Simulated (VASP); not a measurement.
# Electron bands of BaCd₂As₂, by element

BaCd₂As₂ in the trigonal space group P3̄m1; a = 4.502 Å and c = 7.625 Å. Calculated in VASP with the PBEsol functional (7 × 7 × 4 k-points). The size of the dots shows how much of each state lies on each element, as shares of the weight projected on atoms.

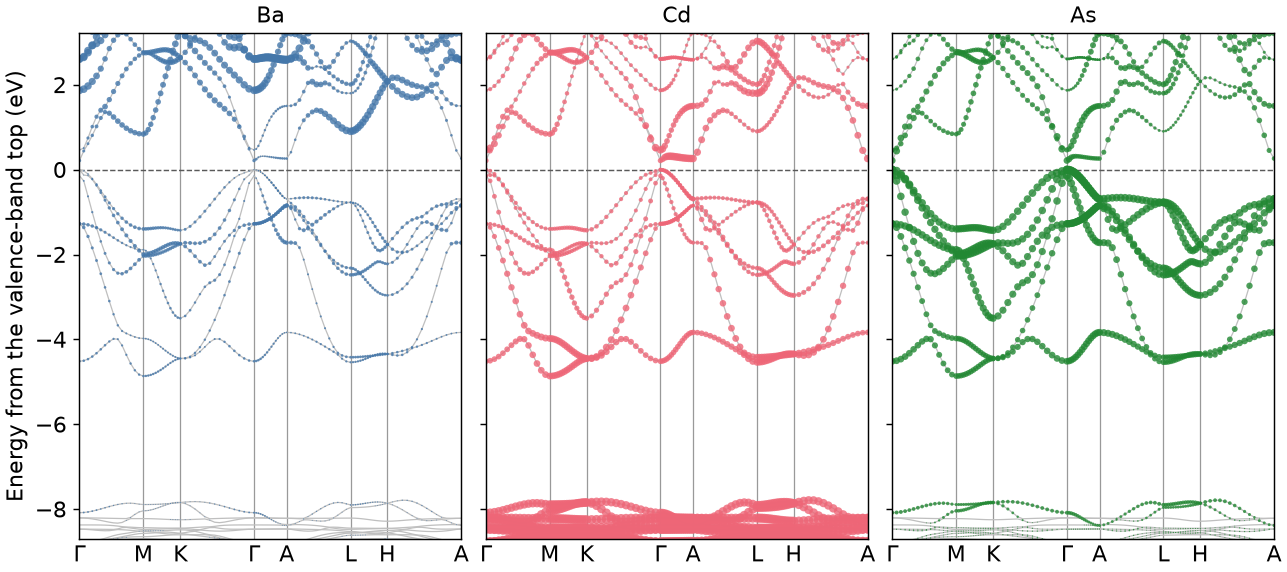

At the valence-band top, at Γ, 80 % of the weight lies on As, 19 % on Cd and 1 % on Ba. At the conduction-band bottom, at Γ, 51 % of the weight lies on As, 35 % on Cd and 14 % on Ba. Both band edges lie at Γ on this path. The gap is 0.22 eV and direct on this path, to within 0.01 eV. PBEsol as a rule gives too small a gap, so the measured one is probably larger. The run leaves out spin–orbit coupling, which splits some of these bands by up to a few tenths of an eV.

Run time: 49 s on 4 MPI ranks of Intel Xeon 6975P-C (Granite Rapids), shared host (VASP, SCF and bands, PBEsol, BaCd2As2, 5 atoms, k-mesh 7×7×4, cutoff 400 eV).
